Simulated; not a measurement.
# A wrong correction and its price: V_N in AlN

An N vacancy (V_N) in AlN (P6₃mc), in a supercell of 72 atoms. The energies are r²SCAN results of an electronic-structure code. The same total energies are turned into formation energies twice: with the image charges screened by the host's static dielectric constant, and with the electronic dielectric constant.

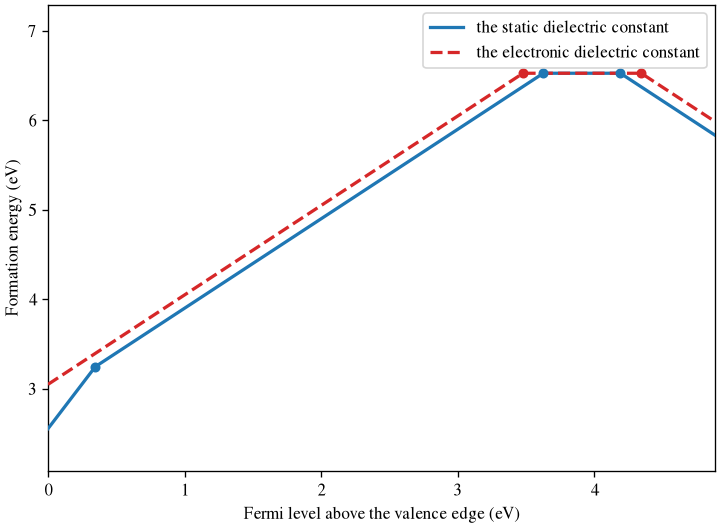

```
charge state  static dielectric constant (eV)  the electronic dielectric constant (eV)  difference (eV)
          +3                             2.57                                     3.98             1.41
          +2                             2.55                                     3.17             0.62
          +1                             2.90                                     3.05             0.15
           0                             6.53                                     6.53             0.00
          −1                            10.72                                    10.87             0.15
```

The ions were relaxed, so their share of the screening is missing; the state +3 shifts up by 1.41 eV, while the neutral one stays. The lowest states through the gap then read +1 → 0 → −1 in place of +2 → +1 → 0 → −1. Energies are for the Fermi level at the valence edge, with pure elements as references.

Values given without a source come from calculations.

Measured cost of this study's runs, whether or not they are used above, all on 4 threads of Arm Neoverse V1, shared host:

| run | level | formula | atoms | charge | k-mesh | cutoff | runs | wall time |
| --- | --- | --- | --- | --- | --- | --- | --- | --- |
| cell relaxation | r2SCAN | AlN | 4 | 0 | 10×10×6 | 500 eV | 1 | 6.3 s |
| SCF | r2SCAN | AlN | 4 | 0 | 10×10×6 | 500 eV | 1 | 1.4 s |
| SCF | r2SCAN | AlN | 72 | 0 | 1×1×1 | 500 eV | 1 | 8.6 s |
| relaxation of atoms | r2SCAN | AlN | 72 | 0 | 1×1×1 | 500 eV | 2 | 25 to 68 s each |
| relaxation of atoms | r2SCAN | Al36N35 | 71 | -1 to +3 | 1×1×1 | 500 eV | 3 | 68 s to 2.8 min each |
| relaxation of atoms | r2SCAN, spin-polarised | Al36N35 | 71 | -1 to +2 | 1×1×1 | 500 eV | 3 | 4 to 4.9 min each |
| relaxation of atoms and bands | r2SCAN | AlN | 8 | 0 | 3×3×1 | 500 eV | 1 | 11 s |
| SCF, from a saved state | r2SCAN | Al36N35 | 71 | -1 to +3 | 2×2×2 | 500 eV | 3 | 73 to 79 s each |
| SCF, from a saved state | r2SCAN, spin-polarised | Al36N35 | 71 | 0 | 2×2×2 | 500 eV | 5 | 3 to 25 min each |
| SCF and fields at the nuclei, from a saved state | r2SCAN, spin-polarised | Al36N35 | 71 | -1 to +2 | 2×2×2 | 500 eV | 3 | 2.9 to 3.3 min each |
| SCF and bands | r2SCAN | AlN | 8 | 0 | 6×6×2 | 500 eV | 1 | 7.6 s |
| place-levels (post-processing) | r2SCAN | Al36N35 | 71 | 0 | – | – | 1 | 0.8 s |
| place-levels (post-processing) (altered settings) | r2SCAN | Al36N35 | 71 | 0 | – | – | 1 | 0.77 s |

Each time is that of one step. Some steps read the files of earlier runs, which need not all be listed here.
